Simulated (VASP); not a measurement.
# Born-charge calculation of SrTiO3 (part 1 of 2)

SrTiO3 (5 atoms in the cell), computed with Kohn-Sham DFT of a periodic cell, LDA, VASP PAW LDA potentials, recommended, no spin polarisation (VASP 6.6.1).

The structure derives from a Materials Project entry.

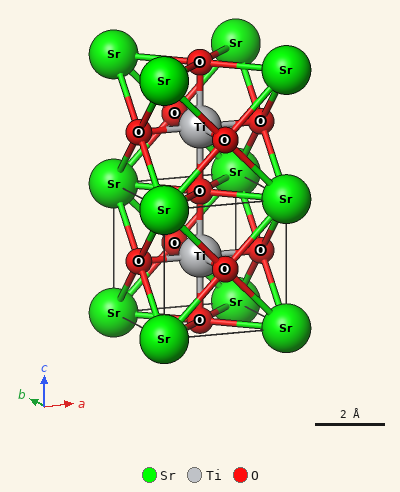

**Figure 1.** The structure (ball-and-stick view of the cell of the calculation, repeated 1 × 1 × 2, seen slightly off an axis).

INCAR
```
SYSTEM = SrTiO3
  PREC = Accurate
  ENCUT = 350
  EDIFF = 1E-8
  ISMEAR = 0
  SIGMA = 0.02
  LREAL = .FALSE.
  LASPH = .TRUE.
  NELM = 60
  ALGO = Normal
  ISIF = 2
  LWAVE = .FALSE.
  LCHARG = .FALSE.
  LEPSILON = .TRUE.
  IBRION = 8
  NSW = 1
```

KPOINTS
```
Automatic mesh
0
G
  8 8 8
  0 0 0
```

POSCAR
```
SrTiO3
1.0
    3.8599600000      0.0000000000      0.0000000000
    0.0000000000      3.8599600000      0.0000000000
    0.0000000000      0.0000000000      3.8599600000
Sr Ti O
1 1 3
Direct
    0.0000000000      0.0000000000      0.0000000000
    0.5000000000      0.5000000000      0.5000000000
    0.5000000000      0.0000000000      0.5000000000
    0.5000000000      0.5000000000      0.0000000000
    0.0000000000      0.5000000000      0.5000000000
```

Machine: 1 thread of Intel Xeon (Sapphire Rapids), 64 GiB of memory available, shared host.

Launched with:
```bash
cat potpaw_LDA.64/Sr_sv/POTCAR potpaw_LDA.64/Ti_sv/POTCAR potpaw_LDA.64/O/POTCAR > POTCAR
mpirun -np 1 vasp_std > vasp.out
```

OSZICAR
```
N       E                     dE             d eps       ncg     rms          rms(c)
DAV:   1     0.363967794342E+03    0.36397E+03   -0.17814E+04  1680   0.140E+03
DAV:   2    -0.225963651393E+02   -0.38656E+03   -0.38090E+03  2136   0.428E+02
DAV:   3    -0.525173308685E+02   -0.29921E+02   -0.29900E+02  2416   0.121E+02
DAV:   4    -0.537972418587E+02   -0.12799E+01   -0.12795E+01  2424   0.213E+01
DAV:   5    -0.538235039584E+02   -0.26262E-01   -0.26261E-01  2336   0.267E+00    0.279E+01
DAV:   6    -0.444541873439E+02    0.93693E+01   -0.58018E+01  2512   0.727E+01    0.180E+01
DAV:   7    -0.444258453434E+02    0.28342E-01   -0.72309E+00  2040   0.211E+01    0.113E+01
DAV:   8    -0.444199577495E+02    0.58876E-02   -0.17734E+00  2216   0.146E+01    0.317E+00
DAV:   9    -0.443182061559E+02    0.10175E+00   -0.47290E-01  1992   0.744E+00    0.767E-01
DAV:  10    -0.443200897154E+02   -0.18836E-02   -0.88216E-02  2560   0.205E+00    0.669E-01
[... 526 further cycles ...]
RMM:  12    -0.370382068823E+00    0.62566E-07   -0.34517E-06  8405   0.112E-03    0.626E-05
RMM:  13    -0.370382077981E+00   -0.91585E-08   -0.23844E-06  8175   0.686E-04    0.323E-05
RMM:  14    -0.370382078459E+00   -0.47781E-09   -0.12099E-06  8370   0.426E-04    0.111E-05
RMM:  15    -0.370382021827E+00    0.56632E-07   -0.81438E-07  8235   0.276E-04    0.259E-05
RMM:  16    -0.370382084888E+00   -0.63061E-07   -0.50766E-07  7906   0.186E-04    0.897E-06
RMM:  17    -0.370382087384E+00   -0.24958E-08   -0.40149E-07  8141   0.125E-04    0.722E-06
RMM:  18    -0.370382076970E+00    0.10414E-07   -0.21662E-07  7727   0.936E-05    0.151E-05
RMM:  19    -0.370382097896E+00   -0.20926E-07   -0.20040E-07  8288   0.641E-05    0.115E-05
RMM:  20    -0.370382124004E+00   -0.26109E-07   -0.13031E-07  7558   0.497E-05    0.125E-06
RMM:  21    -0.370382127501E+00   -0.34970E-08   -0.87823E-08  8057   0.336E-05    0.277E-06
 Linear response finished
```

Parts of OUTCAR
```
SYSTEM = SrTiO3
   PREC = Accurate
   ENCUT = 350
   EDIFF = 1E-8
   ISMEAR = 0
   LREAL = .FALSE.
   LASPH = .TRUE.
   NELM = 60
   ISIF = 2
   LEPSILON = .TRUE.
   IBRION = 8
   NSW = 1

 ion  position               nearest neighbor table
   1  0.000  0.000  0.000-   3 2.73   4 2.73   5 2.73   3 2.73   5 2.73   4 2.73   5 2.73   5 2.73
                             3 2.73   4 2.73   3 2.73   4 2.73   2 3.34   2 3.34   2 3.34   2 3.34
   2  0.500  0.500  0.500-   3 1.93   4 1.93   5 1.93   4 1.93   3 1.93   5 1.93   1 3.34   1 3.34
                             1 3.34   1 3.34   1 3.34   1 3.34   1 3.34   1 3.34
   3  0.500  0.000  0.500-   2 1.93   2 1.93   1 2.73   1 2.73   1 2.73   1 2.73
   4  0.500  0.500  0.000-   2 1.93   2 1.93   1 2.73   1 2.73   1 2.73   1 2.73
   5  0.000  0.500  0.500-   2 1.93   2 1.93   1 2.73   1 2.73   1 2.73   1 2.73

  LATTYP: Found a simple cubic cell.
 ALAT       =     3.8599600000

  Lattice vectors:

 A1 = (   3.8599600000,   0.0000000000,   0.0000000000)
 A2 = (   0.0000000000,   3.8599600000,   0.0000000000)
 A3 = (   0.0000000000,   0.0000000000,   3.8599600000)

Analysis of symmetry for initial positions (statically):
=====================================================================
 Subroutine PRICEL returns:
 Original cell was already a primitive cell.

 Routine SETGRP: Setting up the symmetry group for a
 simple cubic supercell.

 Subroutine GETGRP returns: Found 48 space group operations
 (whereof 48 operations were pure point group operations)
 out of a pool of 48 trial point group operations.

The static configuration has the point symmetry O_h .

Analysis of symmetry for dynamics (positions and initial velocities):
=====================================================================
 Subroutine PRICEL returns:
 Original cell was already a primitive cell.

 Routine SETGRP: Setting up the symmetry group for a
 simple cubic supercell.

 Subroutine GETGRP returns: Found 48 space group operations
 (whereof 48 operations were pure point group operations)
 out of a pool of 48 trial point group operations.

The dynamic configuration has the point symmetry O_h .

 Subroutine INISYM returns: Found 48 space group operations
 (whereof 48 operations are pure point group operations),
 and found     1 'primitive' translations

----------------------------------------------------------------------------------------

                                     Primitive cell

  volume of cell :      57.5107

  direct lattice vectors                    reciprocal lattice vectors
     3.859960000  0.000000000  0.000000000     0.259070042  0.000000000  0.000000000
     0.000000000  3.859960000  0.000000000     0.000000000  0.259070042  0.000000000
     0.000000000  0.000000000  3.859960000     0.000000000  0.000000000  0.259070042

  length of vectors
     3.859960000  3.859960000  3.859960000     0.259070042  0.259070042  0.259070042

  position of ions in fractional coordinates (direct lattice)
     0.000000000  0.000000000  0.000000000
     0.500000000  0.500000000  0.500000000
     0.500000000  0.000000000  0.500000000
     0.500000000  0.500000000  0.000000000
     0.000000000  0.500000000  0.500000000

  ion indices of the primitive-cell ions
   primitive index   ion index
                 1           1
                 2           2
                 3           3
                 4           4
                 5           5

----------------------------------------------------------------------------------------

 KPOINTS: Automatic mesh

Automatic generation of k-mesh.
 Grid dimensions read from file:
 generate k-points for:    8    8    8

 Generating k-lattice:

  Cartesian coordinates                     Fractional coordinates (reciprocal lattice)
     0.032383755  0.000000000  0.000000000     0.125000000  0.000000000  0.000000000
     0.000000000  0.032383755  0.000000000     0.000000000  0.125000000  0.000000000
     0.000000000  0.000000000  0.032383755     0.000000000  0.000000000  0.125000000

  Length of vectors
     0.032383755  0.032383755  0.032383755

  Shift w.r.t. Gamma in fractional coordinates (k-lattice)
     0.000000000  0.000000000  0.000000000

 Subroutine IBZKPT returns following result:
 ===========================================

 Found     35 irreducible k-points:

 Following reciprocal coordinates:
            Coordinates               Weight
  0.000000  0.000000  0.000000      1.000000
  0.125000  0.000000  0.000000      6.000000
  0.250000  0.000000  0.000000      6.000000
  0.375000  0.000000  0.000000      6.000000
  0.500000  0.000000  0.000000      3.000000
  0.125000  0.125000  0.000000     12.000000
  0.250000  0.125000  0.000000     24.000000
  0.375000  0.125000  0.000000     24.000000
  0.500000  0.125000  0.000000     12.000000
  0.250000  0.250000  0.000000     12.000000
  0.375000  0.250000  0.000000     24.000000
  0.500000  0.250000  0.000000     12.000000
  0.375000  0.375000  0.000000     12.000000
  0.500000  0.375000  0.000000     12.000000
  0.500000  0.500000  0.000000      3.000000
  0.125000  0.125000  0.125000      8.000000
  0.250000  0.125000  0.125000     24.000000
  0.375000  0.125000  0.125000     24.000000
  0.500000  0.125000  0.125000     12.000000
  0.250000  0.250000  0.125000     24.000000
  0.375000  0.250000  0.125000     48.000000
  0.500000  0.250000  0.125000     24.000000
  0.375000  0.375000  0.125000     24.000000
  0.500000  0.375000  0.125000     24.000000
 [... further k-points ...]
   k-points           NKPTS =     35   k-points in BZ     NKDIM =     35   number of bands    NBANDS=     24
   number of dos      NEDOS =    301   number of ions     NIONS =      5
   total plane-waves  NPLWV =  13824
   dimension x,y,z NGX =    24 NGY =   24 NGZ =   24
   dimension x,y,z NGXF=    48 NGYF=   48 NGZF=   48
   ions per type =               1   1   3
   NGX,Y,Z   is equivalent  to a cutoff of  10.34, 10.34, 10.34 a.u.
   NGXF,Y,Z  is equivalent  to a cutoff of  20.67, 20.67, 20.67 a.u.
 SYSTEM =  SrTiO3
   PREC   = accura    normal or accurate (medium, high low for compatibility)
   ISTART =      0    job   : 0-new  1-cont  2-samecut
   ICHARG =      2    charge: 1-file 2-atom 10-const
   ISPIN  =      1    spin polarized calculation?
   LNONCOLLINEAR =      F non collinear calculations
   LSORBIT =      F    spin-orbit coupling
   LASPH  =      T    aspherical Exc in radial PAW
   ENCUT  =  350.0 eV  25.72 Ry    5.07 a.u.   5.89  5.89  5.89*2*pi/ulx,y,z
   NELM   =     60;   NELMIN=  2; NELMDL= -5     # of ELM steps
   EDIFF  = 0.1E-07   stopping-criterion for ELM
   LREAL  =      F    real-space projection
   EDIFFG = 0.1E-06   stopping-criterion for IOM
   NSW    =      1    number of steps for IOM
   IBRION =      8    ionic relax: 0-MD 1-quasi-New 2-CG
   NFREE  =      0    steps in history (QN), initial steepest desc. (CG)
   ISIF   =      2    stress and relaxation
   ISYM   =      2    0-nonsym 1-usesym 2-fastsym
   POTIM  = 0.5000    time-step for ionic-motion
   TEBEG  =    0.0;   TEEND  =   0.0 temperature during run
   PSTRESS=    0.0 pullay stress
   NELECT =      40.0000    total number of electrons
   NUPDOWN=      -1.0000    fix difference up-down
   EMIN   =  10.00;   EMAX   =-10.00  energy-range for DOS
   EFERMI =   0.00;   METHOD = LEGACY
   ISMEAR =     0;   SIGMA  =   0.02  broadening in eV -4-tet -1-fermi 0-gaus
   EFERMI_NEDOS =   21; number of points for ismear=-14 and -15
   IALGO  =     38    algorithm
   IMIX   =      4    mixing-type and parameters
     AMIX     =   0.40;   BMIX     =  1.00
     AMIX_MAG =   1.60;   BMIX_MAG =  1.00
  volume/ion in A,a.u.               =      11.50        77.62
  Fermi-wavevector in a.u.,A,eV,Ry     =   1.450481  2.741012 28.625228  2.103895
  Thomas-Fermi vector in A             =   2.568088
   LORBIT       =      0    0 simple, 1 ext, 2 COOP (PROOUT), +10 PAW based schemes
   GGA     = CA    functional components
   LHFCALC =     F    Hartree Fock is set to
   AEXX    =    0.0000 exact exchange contribution
   IVDW    =     0    specifies the selected vdW correction
   LEPSILON=     T    determine dielectric tensor
   LRPA    =     F    only Hartree local field effects (RPA)
 non-spin polarized calculation
 Gauss-broadening in eV      SIGMA  =   0.02
  energy-cutoff  :      350.00
  volume of cell :       57.51
 maximum number of plane-waves:       876
 NGX is ok and might be reduce to    24
   NGX = 11   NGY = 11   NGZ = 11

--------------------------------------- Ionic step        1  -------------------------------------------

 number of electron      39.9999952 magnetization

 E-fermi :   4.3094     XC(G=0): -11.9772     alpha+bet :-14.5115

 val. band max:        4.1711196136   @ k =   0.5000   0.5000   0.5000
 cond. band min:       5.9727480992   @ k =   0.0000   0.0000   0.0000
 fundamental gap:      1.8016284856
 Fermi energy:         4.3093746836

 k-point     1 :       0.0000    0.0000    0.0000
  band No.  band energies     occupation
      1     -51.4120      2.00000
      2     -28.2204      2.00000
      3     -28.1088      2.00000
      4     -28.1088      2.00000
      5     -28.1088      2.00000
      6     -13.1058      2.00000
      7     -12.0902      2.00000
      8     -12.0902      2.00000
      9     -10.3365      2.00000
     10     -10.3365      2.00000
     11     -10.3365      2.00000
     12       1.2639      2.00000
     13       1.2639      2.00000
     14       1.2639      2.00000
     15       2.8838      2.00000
     16       2.8838      2.00000
     17       2.8838      2.00000
     18       3.8610      2.00000
     19       3.8610      2.00000
     20       3.8610      2.00000
     21       5.9727      0.00000
     22       5.9727      0.00000
     23       5.9727      0.00000
     24       8.7291      0.00000

 k-point     2 :       0.1250    0.0000    0.0000
  band No.  band energies     occupation
      1     -51.4118      2.00000
      2     -28.2400      2.00000
      3     -28.1083      2.00000
      4     -28.1083      2.00000
      5     -28.0974      2.00000
      6     -13.1235      2.00000
      7     -12.0911      2.00000
      8     -12.0789      2.00000
      9     -10.3282      2.00000
     10     -10.3282      2.00000
     11     -10.2103      2.00000
     12       1.0542      2.00000
     13       1.2527      2.00000
     14       1.2527      2.00000
     15       2.6727      2.00000
     16       2.6727      2.00000
     17       2.7443      2.00000
     18       3.3249      2.00000
     19       3.7380      2.00000
     20       3.7380      2.00000
     21       6.0001      0.00000
     22       6.3612      0.00000
     23       6.3612      0.00000
     24       8.7429      0.00000

 k-point     3 :       0.2500    0.0000    0.0000
  band No.  band energies     occupation
      1     -51.4112      2.00000
      2     -28.2806      2.00000
      3     -28.1070      2.00000
      4     -28.1070      2.00000
      5     -28.0765      2.00000
      6     -13.2189      2.00000
      7     -12.0606      2.00000
      8     -11.9869      2.00000
      9     -10.3080      2.00000
     10     -10.3080      2.00000
     11      -9.9493      2.00000
     12       0.5160      2.00000
     13       1.2135      2.00000
     14       1.2135      2.00000
     15       2.2146      2.00000
     16       2.2146      2.00000
     17       2.4067      2.00000
     18       2.4156      2.00000
     19       3.5574      2.00000
     20       3.5574      2.00000
     21       6.0676      0.00000
     22       7.1371      0.00000
     23       7.1371      0.00000
     24       8.7579      0.00000

 k-point     4 :       0.3750    0.0000    0.0000
  band No.  band energies     occupation
      1     -51.4108      2.00000
      2     -28.3168      2.00000
      3     -28.1057      2.00000
      4     -28.1057      2.00000
      5     -28.0598      2.00000
      6     -13.3519      2.00000
      7     -12.0451      2.00000
      8     -11.7858      2.00000
      9     -10.2876      2.00000
     10     -10.2876      2.00000
     11      -9.7296      2.00000
     12      -0.0724      2.00000
     13       1.1849      2.00000
     14       1.1849      2.00000
     15       1.7671      2.00000
     16       1.8167      2.00000
     17       1.8167      2.00000
     18       2.1004      2.00000
     19       3.4457      2.00000
     20       3.4457      2.00000
     21       6.1376      0.00000
     22       7.8140      0.00000
     23       7.8140      0.00000
     24       8.7654      0.00000

 k-point     5 :       0.5000    0.0000    0.0000
  band No.  band energies     occupation
      1     -51.4102      2.00000
      2     -28.3310      2.00000
      3     -28.1051      2.00000
      4     -28.1051      2.00000
      5     -28.0533      2.00000
      6     -13.4119      2.00000
      7     -12.0339      2.00000
      8     -11.6816      2.00000
      9     -10.2790      2.00000
     10     -10.2790      2.00000
     11      -9.6479      2.00000
     12      -0.3189      2.00000
     13       1.1909      2.00000
     14       1.1909      2.00000
     15       1.5375      2.00000
     16       1.6609      2.00000
     17       1.6609      2.00000
     18       2.0017      2.00000
     19       3.4069      2.00000
     20       3.4069      2.00000
     21       6.1677      0.00000
     22       8.0838      0.00000
     23       8.0838      0.00000
     24       8.7682      0.00000

 [... the levels of 18 k-points are left out ...]

 k-point    24 :       0.5000    0.3750    0.1250
  band No.  band energies     occupation
      1     -51.4084      2.00000
      2     -28.2301      2.00000
      3     -28.1791      2.00000
      4     -28.1284      2.00000
      5     -28.1147      2.00000
      6     -12.6117      2.00000
      7     -12.1199      2.00000
      8     -12.0056      2.00000
      9     -10.3071      2.00000
     10      -9.9341      2.00000
     11      -9.9148      2.00000
     12      -0.4726      2.00000
     13      -0.4013      2.00000
     14      -0.0007      2.00000
     15       0.9089      2.00000
     16       0.9314      2.00000
     17       1.9836      2.00000
     18       2.7924      2.00000
     19       2.8429      2.00000
     20       3.9276      2.00000
     21       7.9328      0.00000
     22       8.1624      0.00000
     23       8.4501      0.00000
     24      10.2712      0.00000

 [... further k-points ...]

  FORCE on cell =-STRESS in cart. coord.  units (eV):
  Direction    XX          YY          ZZ          XY          YZ          ZX
  --------------------------------------------------------------------------------------
  -------------------------------------------------------------------------------------
  Total       -5.5142637     -5.5142637     -5.5142637      0.0000000     -0.0000000     -0.0000000
  in kB     -153.6206860   -153.6206860   -153.6206860      0.0000000     -0.0000000     -0.0000000
  external PRESSURE =    -153.6206860 kB  Pullay stress =       0.0000000 kB

 VOLUME and BASIS-vectors are now :
 -----------------------------------------------------------------------------
  energy-cutoff  :      350.00
  volume of cell :       57.51
      direct lattice vectors                 reciprocal lattice vectors
     3.859960000  0.000000000  0.000000000     0.259070042  0.000000000  0.000000000
     0.000000000  3.859960000  0.000000000     0.000000000  0.259070042  0.000000000
     0.000000000  0.000000000  3.859960000     0.000000000  0.000000000  0.259070042

 POSITION                                       TOTAL-FORCE (eV/Angst)
```

Time and hardware: the VASP run behind this (5 atoms in its input) took 14 min on one MPI rank of Intel Xeon Platinum 8488C (Sapphire Rapids). The machine was shared, so the time is rough.
